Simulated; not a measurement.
# Ag: vibrational heat capacity

Silver (Ag), cubic, space group Fm3̄m (No. 225), with a = 4.150 Å. The phonons behind the curve were computed with PBE by density-functional perturbation theory on 4 × 4 × 4 wavevectors (a plane-wave cutoff of 1007 eV and 12 × 12 × 12 k-points).

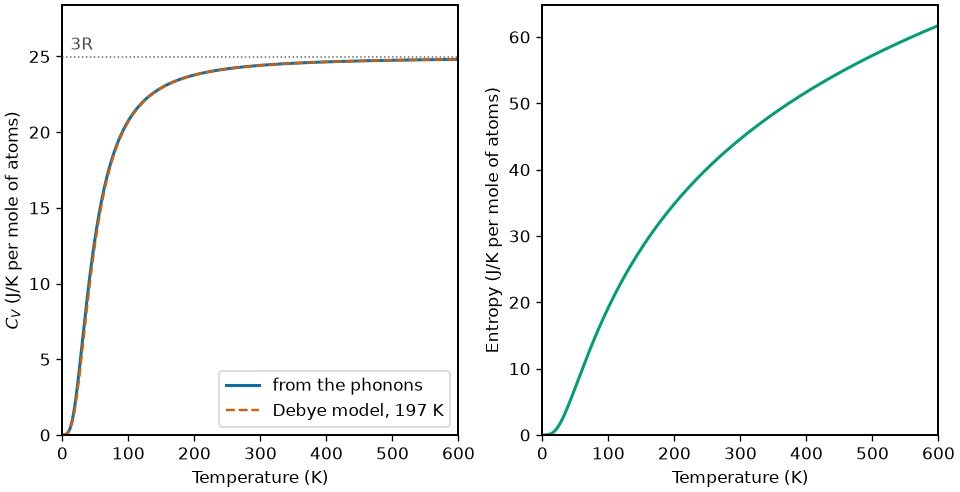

At 300 K the heat capacity is 24.4 J/K per mole of atoms, 98 % of the classical 3R = 24.9. Half of 3R is reached at 48 K and 90 % at 134 K. The highest phonon frequency is 158 cm⁻¹, which corresponds to 228 K: far below that temperature the stiffest modes are hardly excited. The dashed line is a Debye model with 197 K, taken from the second moment of the spectrum. It departs most near 34 K, where it is 0.6 J/K lower than the sum over the computed modes. The vibrational entropy at 300 K is 44.6 J/K per mole of atoms. The calculation is harmonic and at constant volume, so a measured heat capacity at constant pressure lies somewhat higher at high temperature.

The run (DFPT phonons and electron-phonon coupling, PBE, Ag, 1 atom, k-mesh 12×12×12, cutoff 1006.8 eV, q-mesh 4×4×4) took 2.1 min on 8 threads of Intel Xeon Platinum 8581C at 2.10GHz (Emerald Rapids), shared host.
